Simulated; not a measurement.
## Geometry relaxation of Cu8CO (part 1 of 3)

- system: Cu8CO (slab, 10 atoms in the cell)
- method: DFT LDA, scalar-relativistic, plane waves, PAW, no spin polarisation

The structure derives from an entry of the Crystallography Open Database. The input holds or restrains some coordinates. Forces given for the steps count only the free coordinates.

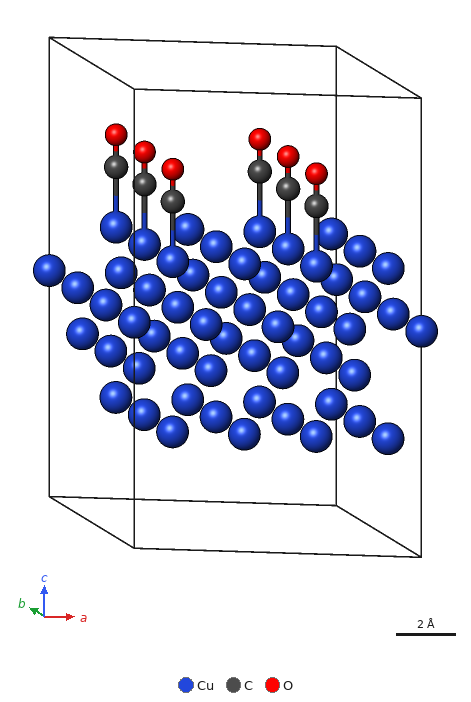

The starting structure (ball-and-stick view of the 2 × 3 repeat of the cell, with the vacuum cut short, seen slightly off an axis). An atom can appear more than once, as a periodic image.

Input
```yaml
crystal:
  lattice:
    - [4.9761055594, 0.0, 0.0]
    - [-1.2440263899, 2.1547169132, 0.0]
    - [0.0, 0.0, 26.2444597634]
  atoms:
    - { symbol: Cu, position: [0.3333333333, 0.3333333333, 0.3238778804] }
    - { symbol: Cu, position: [0.8333333333, 0.3333333333, 0.3238778804] }
    - { symbol: Cu, position: [0.6666666667, 0.6666666667, 0.4012841828] }
    - { symbol: Cu, position: [0.1666666667, 0.6666666667, 0.4012841828] }
    - { symbol: Cu, position: [0.002906982, 0.0067680628, 0.4781855248] }
    - { symbol: Cu, position: [0.502906982, 0.0067680628, 0.4781855248] }
    - { symbol: Cu, position: [0.3369719542, 0.3425274541, 0.5546239928] }
    - { symbol: Cu, position: [0.8369719542, 0.3425274541, 0.5546239928] }
    - { symbol: C, position: [0.3369719542, 0.3425274541, 0.6361650121] }
    - { symbol: O, position: [0.3369719542, 0.3425274541, 0.6799837842] }
basis:
  ecutwfc: 420
kpoints:
  mp_grid: { grid: [7, 13, 1] }
hamiltonian:
  xc: lda
scf:
  occupations: { method: gaussian, width: 0.1 }
output:
  forces: true
  eigenvalues: true
  write_density: true
  write_potential: true
  elf: true
  volumetric_format: npy
relax:
  adjacent_minimum: "off"
  f_tol: 0.03
  max_steps: 70
  constraints: [{ sites: [0, 1, 2, 3] }]
efield:
  axis: 3
  dipole_correction: true
```

Hardware: 2 threads of Intel Xeon @ 2.70GHz, 189 GiB of memory available, shared host.

Run as:
```bash
dft run input.yaml --threads 2 --pin off --max-ram 5120MiB --backend cpu --events-out ev --progress --plain --runs-dir out
```

Output
```
Engine: dft, x86_64-unknown-linux-gnu
Pseudopotentials: kind: paw
Pseudopotential: Cu, paw, valence charge 19, recommended cutoff 420 eV (normal), Cu.paw
Pseudopotential: C, paw, valence charge 4, recommended cutoff 420 eV (normal), C.paw
Pseudopotential: O, paw, valence charge 6, recommended cutoff 420 eV (normal), O.paw
Functional definition: SPW92
  exchange = slater_x
  correlation = pw_c
Crystal: 10 atoms, lattice volume = 281.396 Å³
Basis set: ecut = 420 eV, 5409 PW (Γ)
Bands: 98, of which v1, the nominal top of the filled ones, is band 81 counted from 1 (80 counted from 0)
Symmetry: 1 space group operations
Space group: P1 (ITA 1), of the structure as read, at distance tolerance 6.6e-5 Å
k-points: 46 of 91 (time reversal used)
Non-local potential: Cu, projectors of the file, l = 0: 3, l = 1: 2, l = 2: 3, l = 3: 1
Non-local potential: C, projectors of the file, l = 0: 2, l = 1: 2, l = 2: 1
Non-local potential: O, projectors of the file, l = 0: 2, l = 1: 2, l = 2: 1
PAW form: soft (Blöchl's): semilocal exchange-correlation on the pseudo side does not see the compensation charge
PAW frozen core: Cu, regenerated for the run's functional, and the local potential with it (the file was generated under x = pbe(κ = 0.804, μ = 0.2195149727645171), c = pbe(β = 0.06672455060314922))
PAW frozen core: C, regenerated for the run's functional, and the local potential with it (the file was generated under x = pbe(κ = 0.804, μ = 0.2195149727645171), c = pbe(β = 0.06672455060314922))
PAW frozen core: O, regenerated for the run's functional, and the local potential with it (the file was generated under x = pbe(κ = 0.804, μ = 0.2195149727645171), c = pbe(β = 0.06672455060314922))
PAW one-centre angular grid: Cu, 590 points (default); XC on 64 Gauss nodes
PAW one-centre angular grid: C, 110 points (default); XC on 64 Gauss nodes
PAW one-centre angular grid: O, 110 points (default); XC on 64 Gauss nodes
Initial density: superposition of atomic densities (neutral atoms: chi_scale 0, normalization atom), corrected by the library's trained network
Initial wavefunctions: pseudopotential atomic-orbital guess
Functional: x = slater, c = lda
SCF iter   1: F=—  HF=-53239.631187 eV  |F-HF|=—  |Δ(HF+E_count)|=         —  Δρ=1.35e-2  dr2=4.38e-1  ethr=1.77e-3  p=-0.067 e·Å  D=-4.28e-2 V/Å  ΔV_dip=1.12 eV  dr2_dipole=1.25e-1  V_vac-E_F(+/−)=6.00/4.88 eV  ⟨swp⟩=8.0  Hψ=20441  notcnv=0  defer=214
efield: sawtooth ramp at fractional position 0.9519 (placed from the atoms, in the widest stretch of the axis that holds none; the zero of the levels goes with the place), width 0.1000; the density the first Hamiltonian is built on has a dipole p = -0.067 e·Å; the dipole correction subtracts the counter field D = -4.28e-2 V/Å, which shifts the + side's vacuum level by +1.12 eV against the − side's; the planar-averaged density in the ramp window peaks in size at 6.4e-5 e/Å³
preconditioner: auto → LDOS  [metal: Δε(μ)=0.047 eV  Ē_g=9.187 eV  σ=0.100 eV  W_gap=0.26  n_scr=54 (ndim 8)  ℏωp=21.9 eV  f_vac=0.585  D(μ)=2.11/eV (n_scr^D=8)  β→1.0]
SCF iter   2: F=—  HF=-53240.098305 eV  |F-HF|=—  |Δ(HF+E_count)|=   4.67e-1  Δρ=3.61e-2  dr2=1.99e0  ethr=2.71e-4  p=-0.000 e·Å  D=-3.19e-4 V/Å  ΔV_dip=0.01 eV  dr2_dipole=1.33e-3  V_vac-E_F(+/−)=5.39/5.38 eV  ⟨swp⟩=3.0  Hψ=10221  notcnv=0  defer=478  recentre
SCF iter   3: F=—  HF=-53239.567027 eV  |F-HF|=—  |Δ(HF+E_count)|=   5.31e-1  Δρ=5.45e-3  dr2=4.55e-2  ethr=2.71e-4  p=-0.025 e·Å  D=-1.61e-2 V/Å  ΔV_dip=0.42 eV  dr2_dipole=3.79e-3  V_vac-E_F(+/−)=5.53/5.11 eV  ⟨swp⟩=2.8  Hψ=8541  notcnv=0  defer=477
SCF iter   4: F=—  HF=-53239.555702 eV  |F-HF|=—  |Δ(HF+E_count)|=   1.13e-2  Δρ=1.21e-3  dr2=3.25e-3  ethr=2.81e-5  p=-0.015 e·Å  D=-9.79e-3 V/Å  ΔV_dip=0.26 eV  dr2_dipole=4.64e-4  V_vac-E_F(+/−)=5.41/5.15 eV  ⟨swp⟩=2.9  Hψ=8850  notcnv=0  defer=475
SCF iter   5: F=—  HF=-53239.555402 eV  |F-HF|=—  |Δ(HF+E_count)|=   3.00e-4  Δρ=4.64e-4  dr2=3.88e-4  ethr=2.00e-6  p=-0.012 e·Å  D=-7.87e-3 V/Å  ΔV_dip=0.21 eV  dr2_dipole=3.27e-7  V_vac-E_F(+/−)=5.37/5.16 eV  ⟨swp⟩=2.6  Hψ=7636  notcnv=0  defer=475
SCF iter   6: F=—  HF=-53239.555441 eV  |F-HF|=—  |Δ(HF+E_count)|=   3.92e-5  Δρ=1.87e-4  dr2=6.79e-5  ethr=2.39e-7  p=-0.011 e·Å  D=-7.24e-3 V/Å  ΔV_dip=0.19 eV  dr2_dipole=1.45e-7  V_vac-E_F(+/−)=5.36/5.17 eV  ⟨swp⟩=2.1  Hψ=6188  notcnv=0  defer=475
SCF iter   7: F=—  HF=-53239.555475 eV  |F-HF|=—  |Δ(HF+E_count)|=   3.37e-5  Δρ=1.03e-4  dr2=2.59e-5  ethr=1.39e-8  p=-0.011 e·Å  D=-7.00e-3 V/Å  ΔV_dip=0.18 eV  dr2_dipole=9.43e-7  V_vac-E_F(+/−)=5.36/5.17 eV  ⟨swp⟩=24.2  Hψ=53870  notcnv=0
SCF iter   8: F=-53239.555497 eV  HF=-53239.555493 eV  |F-HF|=4.06e-6  |Δ(HF+E_count)|=   1.85e-5  Δρ=2.64e-5  dr2=2.57e-6  ethr=1.39e-8  p=-0.011 e·Å  D=-6.86e-3 V/Å  ΔV_dip=0.18 eV  dr2_dipole=6.51e-8  V_vac-E_F(+/−)=5.36/5.18 eV  ⟨swp⟩=16.6  Hψ=47114  notcnv=0
SCF 1 converged in 8 iterations: F = -53239.555497 eV  dr2 = 2.57e-6
  greatest PAW one-centre occupation: 1.000 electrons in one spin orbital (limit 2), on the Cu atom at site 7 (counted from 0), in its partial waves of l = 0
relax step   1: F+E_penalty+E_count = -53239.55549749 eV  Δ(F+E_penalty+E_count) = +0.000e0 eV  max|allowed force component| = 1.639e0 eV/Å  Δτ_max = 0.0000 Å  (8 SCF iters, dr2 threshold 2.25e-5 eV, accepted)
Initial density: handed on by an earlier stage of this run
Initial wavefunctions: those handed on with the density
iter 1 solved again at ethr=1.05e-4 eV; its pass at ethr=3.10e-3 eV (dr2=1.69e-1 eV) is discarded
SCF iter   1: F=—  HF=-53239.810354 eV  |F-HF|=—  |Δ(HF+E_count)|=         —  Δρ=1.42e-2  dr2=1.78e-1  ethr=1.05e-4  p=-0.011 e·Å  D=-6.86e-3 V/Å  ΔV_dip=0.18 eV  dr2_dipole=4.41e-3  V_vac-E_F(+/−)=5.34/5.16 eV  ⟨swp⟩=2.0  Hψ=16761  notcnv=0  defer=441
efield: sawtooth ramp at fractional position 0.9519 (handed on by an earlier solve), width 0.1000; the density the first Hamiltonian is built on has a dipole p = -0.011 e·Å; the dipole correction subtracts the counter field D = -6.86e-3 V/Å, which shifts the + side's vacuum level by +0.18 eV against the − side's; the planar-averaged density in the ramp window peaks in size at 5.2e-6 e/Å³
preconditioner: auto → LDOS  [metal: Δε(μ)=0.072 eV  Ē_g=9.358 eV  σ=0.100 eV  W_gap=0.38  n_scr=54 (ndim 8)  ℏωp=21.9 eV  f_vac=0.587  D(μ)=2.03/eV (n_scr^D=8)  β→1.0]
SCF iter   2: F=—  HF=-53239.798056 eV  |F-HF|=—  |Δ(HF+E_count)|=   1.23e-2  Δρ=7.83e-3  dr2=1.40e-1  ethr=1.05e-4  p=-0.002 e·Å  D=-1.10e-3 V/Å  ΔV_dip=0.03 eV  dr2_dipole=3.54e-4  V_vac-E_F(+/−)=5.21/5.18 eV  ⟨swp⟩=2.4  Hψ=7772  notcnv=0  defer=441
SCF iter   3: F=—  HF=-53239.781319 eV  |F-HF|=—  |Δ(HF+E_count)|=   1.67e-2  Δρ=5.77e-3  dr2=5.97e-2  ethr=8.65e-5  p=-0.007 e·Å  D=-4.62e-3 V/Å  ΔV_dip=0.12 eV  dr2_dipole=2.15e-3  V_vac-E_F(+/−)=5.29/5.17 eV  ⟨swp⟩=2.0  Hψ=8057  notcnv=0  defer=441
SCF iter   4: F=—  HF=-53239.771282 eV  |F-HF|=—  |Δ(HF+E_count)|=   1.00e-2  Δρ=1.30e-3  dr2=3.77e-3  ethr=3.69e-5  p=-0.008 e·Å  D=-5.13e-3 V/Å  ΔV_dip=0.13 eV  dr2_dipole=2.77e-5  V_vac-E_F(+/−)=5.32/5.18 eV  ⟨swp⟩=2.0  Hψ=8201  notcnv=0  defer=466
SCF iter   5: F=—  HF=-53239.770739 eV  |F-HF|=—  |Δ(HF+E_count)|=   5.43e-4  Δρ=6.55e-4  dr2=7.34e-4  ethr=2.33e-6  p=-0.008 e·Å  D=-4.97e-3 V/Å  ΔV_dip=0.13 eV  dr2_dipole=2.78e-5  V_vac-E_F(+/−)=5.31/5.18 eV  ⟨swp⟩=2.2  Hψ=6947  notcnv=0  defer=466
SCF iter   6: F=—  HF=-53239.770606 eV  |F-HF|=—  |Δ(HF+E_count)|=   1.34e-4  Δρ=1.16e-4  dr2=4.59e-5  ethr=4.53e-7  p=-0.008 e·Å  D=-4.94e-3 V/Å  ΔV_dip=0.13 eV  dr2_dipole=5.73e-6  V_vac-E_F(+/−)=5.31/5.18 eV  ⟨swp⟩=2.0  Hψ=6585  notcnv=0  defer=466
SCF iter   7: F=-53239.770608 eV  HF=-53239.770613 eV  |F-HF|=4.24e-6  |Δ(HF+E_count)|=   7.05e-6  Δρ=6.58e-5  dr2=1.12e-5  ethr=2.83e-8  p=-0.008 e·Å  D=-5.00e-3 V/Å  ΔV_dip=0.13 eV  dr2_dipole=6.96e-7  V_vac-E_F(+/−)=5.31/5.18 eV  ⟨swp⟩=22.1  Hψ=50771  notcnv=0
SCF 2 converged in 7 iterations: F = -53239.770608 eV  dr2 = 1.12e-5
relax step   2: F+E_penalty+E_count = -53239.77060836 eV  Δ(F+E_penalty+E_count) = -2.151e-1 eV  max|allowed force component| = 1.512e0 eV/Å  Δτ_max = 0.1382 Å  (7 SCF iters, dr2 threshold 1.00e-4 eV, accepted)
[... from here on the SCF iterations and repeated set-up lines of each step are left out, up to the last step ...]
SCF 3 converged in 9 iterations: F = -53239.838053 eV  dr2 = 3.66e-6
relax step   3: F+E_penalty+E_count = -53239.83805307 eV  Δ(F+E_penalty+E_count) = -6.744e-2 eV  max|allowed force component| = 2.542e0 eV/Å  Δτ_max = 0.1949 Å  (9 SCF iters, dr2 threshold 1.00e-4 eV, accepted)
SCF 4 converged in 7 iterations: F = -53239.942554 eV  dr2 = 4.97e-6
relax step   4: F+E_penalty+E_count = -53239.94255396 eV  Δ(F+E_penalty+E_count) = -1.045e-1 eV  max|allowed force component| = 4.351e-1 eV/Å  Δτ_max = 0.2000 Å  (7 SCF iters, dr2 threshold 1.00e-4 eV, accepted)
SCF 5 converged in 7 iterations: F = -53239.945373 eV  dr2 = 1.82e-6
relax step   5: F+E_penalty+E_count = -53239.94537344 eV  Δ(F+E_penalty+E_count) = -2.819e-3 eV  max|allowed force component| = 2.672e-1 eV/Å  Δτ_max = 0.1369 Å  (7 SCF iters, dr2 threshold 1.18e-5 eV, accepted)
SCF 6 converged in 6 iterations: F = -53239.946001 eV  dr2 = 2.40e-6
relax step   6: F+E_penalty+E_count = -53239.94600134 eV  Δ(F+E_penalty+E_count) = -6.279e-4 eV  max|allowed force component| = 1.632e-1 eV/Å  Δτ_max = 0.0544 Å  (6 SCF iters, dr2 threshold 4.46e-6 eV, accepted)
SCF 7 converged in 7 iterations: F = -53239.946883 eV  dr2 = 1.29e-6
relax step   7: F+E_penalty+E_count = -53239.94688309 eV  Δ(F+E_penalty+E_count) = -8.818e-4 eV  max|allowed force component| = 3.283e-1 eV/Å  Δτ_max = 0.1988 Å  (7 SCF iters, dr2 threshold 9.93e-6 eV, accepted)
SCF 8 converged in 6 iterations: F = -53239.948094 eV  dr2 = 3.99e-6
relax step   8: F+E_penalty+E_count = -53239.94809379 eV  Δ(F+E_penalty+E_count) = -1.211e-3 eV  max|allowed force component| = 1.686e-1 eV/Å  Δτ_max = 0.0683 Å  (6 SCF iters, dr2 threshold 4.02e-5 eV, accepted)
SCF 9 converged in 8 iterations: F = -53239.950597 eV  dr2 = 4.53e-7
relax step   9: F+E_penalty+E_count = -53239.95059686 eV  Δ(F+E_penalty+E_count) = -2.503e-3 eV  max|allowed force component| = 7.773e-2 eV/Å  Δτ_max = 0.1965 Å  (8 SCF iters, dr2 threshold 7.49e-6 eV, accepted)
SCF 10 converged in 10 iterations: F = -53239.953370 eV  dr2 = 7.71e-9
relax step  10: F+E_penalty+E_count = -53239.95336963 eV  Δ(F+E_penalty+E_count) = -2.773e-3 eV  max|allowed force component| = 7.083e-2 eV/Å  Δτ_max = 0.1184 Å  (10 SCF iters, dr2 threshold 1.29e-6 eV, accepted)
SCF 11 converged in 8 iterations: F = -53239.956480 eV  dr2 = 8.81e-8
relax step  11: F+E_penalty+E_count = -53239.95648005 eV  Δ(F+E_penalty+E_count) = -3.110e-3 eV  max|allowed force component| = 9.324e-2 eV/Å  Δτ_max = 0.0804 Å  (8 SCF iters, dr2 threshold 1.07e-6 eV, accepted)
SCF 12 converged in 6 iterations: F = -53239.960317 eV  dr2 = 3.46e-6
relax step  12: F+E_penalty+E_count = -53239.96031734 eV  Δ(F+E_penalty+E_count) = -3.837e-3 eV  max|allowed force component| = 1.168e-1 eV/Å  Δτ_max = 0.0659 Å  (6 SCF iters, dr2 threshold 7.22e-6 eV, accepted)
SCF 13 converged in 6 iterations: F = -53239.965165 eV  dr2 = 5.22e-6
relax step  13: F+E_penalty+E_count = -53239.96516493 eV  Δ(F+E_penalty+E_count) = -4.848e-3 eV  max|allowed force component| = 1.430e-1 eV/Å  Δτ_max = 0.0585 Å  (6 SCF iters, dr2 threshold 1.36e-5 eV, accepted)
SCF 14 converged in 7 iterations: F = -53239.985150 eV  dr2 = 4.63e-6
relax step  14: F+E_penalty+E_count = -53239.98514952 eV  Δ(F+E_penalty+E_count) = -1.998e-2 eV  max|allowed force component| = 2.252e-1 eV/Å  Δτ_max = 0.1463 Å  (7 SCF iters, dr2 threshold 2.04e-5 eV, accepted)
SCF 15 converged in 6 iterations: F = -53239.993716 eV  dr2 = 1.41e-5
relax step  15: F+E_penalty+E_count = -53239.99371602 eV  Δ(F+E_penalty+E_count) = -8.566e-3 eV  max|allowed force component| = 2.651e-1 eV/Å  Δτ_max = 0.0448 Å  (6 SCF iters, dr2 threshold 5.07e-5 eV, accepted)
SCF 16 converged in 7 iterations: F = -53240.022719 eV  dr2 = 9.97e-6
relax step  16: F+E_penalty+E_count = -53240.02271906 eV  Δ(F+E_penalty+E_count) = -2.900e-2 eV  max|allowed force component| = 3.670e-1 eV/Å  Δτ_max = 0.1090 Å  (7 SCF iters, dr2 threshold 7.03e-5 eV, accepted)
SCF 17 converged in 6 iterations: F = -53240.049592 eV  dr2 = 2.09e-5
relax step  17: F+E_penalty+E_count = -53240.04959205 eV  Δ(F+E_penalty+E_count) = -2.687e-2 eV  max|allowed force component| = 3.960e-1 eV/Å  Δτ_max = 0.0815 Å  (6 SCF iters, dr2 threshold 1.00e-4 eV, accepted)
SCF 18 converged in 9 iterations: F = -53240.102944 eV  dr2 = 3.12e-6
relax step  18: F+E_penalty+E_count = -53240.10294399 eV  Δ(F+E_penalty+E_count) = -5.335e-2 eV  max|allowed force component| = 1.597e0 eV/Å  Δτ_max = 0.1949 Å  (9 SCF iters, dr2 threshold 1.00e-4 eV, accepted)
SCF 19 converged in 7 iterations: F = -53240.163663 eV  dr2 = 8.47e-6
relax step  19: F+E_penalty+E_count = -53240.16366272 eV  Δ(F+E_penalty+E_count) = -6.072e-2 eV  max|allowed force component| = 1.650e-1 eV/Å  Δτ_max = 0.1953 Å  (7 SCF iters, dr2 threshold 1.00e-4 eV, accepted)
SCF 20 converged in 9 iterations: F = -53240.166770 eV  dr2 = 1.27e-7
relax step  20: F+E_penalty+E_count = -53240.16676969 eV  Δ(F+E_penalty+E_count) = -3.107e-3 eV  max|allowed force component| = 9.042e-2 eV/Å  Δτ_max = 0.0462 Å  (9 SCF iters, dr2 threshold 1.70e-6 eV, accepted)
```

Timing: the LDA relaxation behind this (10 atoms in its input) needed 34 min (wall time) on 2 threads of Intel Xeon at 2.7 GHz. The machine was shared, and the program was a development build.
